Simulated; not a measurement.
# PtS2 (P-3m1): optical mode 4 A1g against strain, fitted and tested on a withheld row

System: PtS2 (P-3m1), 2 S and 1 Pt in the cell. From the study “PtS2 (P-3m1) under uniaxial strain along c”.

Method: DFT PBE+D3(BJ), scalar-relativistic, plane waves, PAW; PAW set soft_1. Settings shared by all rows: cutoff 420 eV. These are harmonic frequencies at zero temperature: anharmonic shifts, linewidths and thermal expansion are left out. Spin-orbit coupling is left out, which can matter for the heavy elements here. Only the zone centre was solved, so an instability at another wavevector cannot show here.

Optical modes are counted from below at rest and tracked from member to member by their patterns, and modes that stay within 0.3 cm⁻¹ of each other stand once; labels, where given, are those at rest; the edges not held and the atoms are relaxed in each cell.

The table, with one value held back:

| strain (%) | optical mode 4 A1g (cm⁻¹) |
| --- | --- |
| -4 | 338.21 |
| -3 | 336.12 |
| -2 | 334.36 |
| -1 | 332.87 |
| 0 | 331.69 |
| 1 | 330.94 |
| 2 | 330.47 |
| 3 | 330.20 |
| 4 | ? |

What optical mode 4 A1g should the row at strain = 4 % hold? Fit a suitable law to the other rows.

**Law.** A mode that keeps its pattern shifts smoothly with strain, linearly at first; a cubic holds the slope and its change. In symbols, ω = c0 + c1 x + c2 x² + c3 x³, x in %, with optical mode 4 A1g in cm⁻¹.

**Fit.** Least squares on 8 rows gives c0 = 331.745, c1 = -0.97342, c2 = 0.158 and c3 = -8.5859e-4.

```
strain (%)  computed      fit  computed − fit
        -4    338.21  338.222          -0.012
        -3    336.12  336.110           0.010
        -2    334.36  334.331           0.029
        -1    332.87  332.877          -0.007
         0    331.69  331.745          -0.055
         1    330.94  330.929           0.011
         2    330.47  330.423           0.047
         3    330.20  330.224          -0.024
```

At zero strain the mode shifts by -0.973 cm⁻¹, or -0.293 %, for each percent of strain.

**Prediction.** At strain = 4 % the law predicts 330.324 cm⁻¹. The computed value is 330.10 cm⁻¹, 0.224 below the prediction (0.1 % of it). The row lies beyond the fitted rows, so this is an extrapolation. The miss is 7.6 times the rms residual of the fit, 0.030.

So the prediction fails: the law follows the fitted rows but not this one.

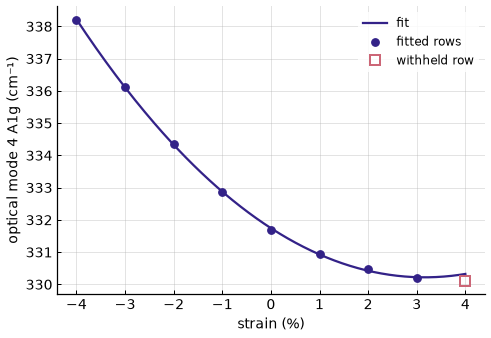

The rows, the fitted law and the withheld row.

Wall times in the study that this comes from, which may hold more runs than are used here (PBE+D3(BJ), PtS2, 3 atoms, cutoff 420 eV), all on 4 threads of Arm Neoverse V1, shared host:

| run | k-mesh | runs | wall time |
| --- | --- | --- | --- |
| cell relaxation | 6×6×4 | 1 | 2.9 s |
| cell relaxation | 12×12×8 | 10 | 4.8 to 24 s each |
| DFPT phonons | 12×12×8 | 9 | 32 to 37 s each |

[Logs are printed without paths, hosts, clocks, repeated set-up lines and the standing remarks that a program may print on its own settings, such as how far it seeks lower states.]

[Hosts, paths, dates, database ids (printed as entryN), source tags and the programs' standing remarks are cut or masked in the printed files.]
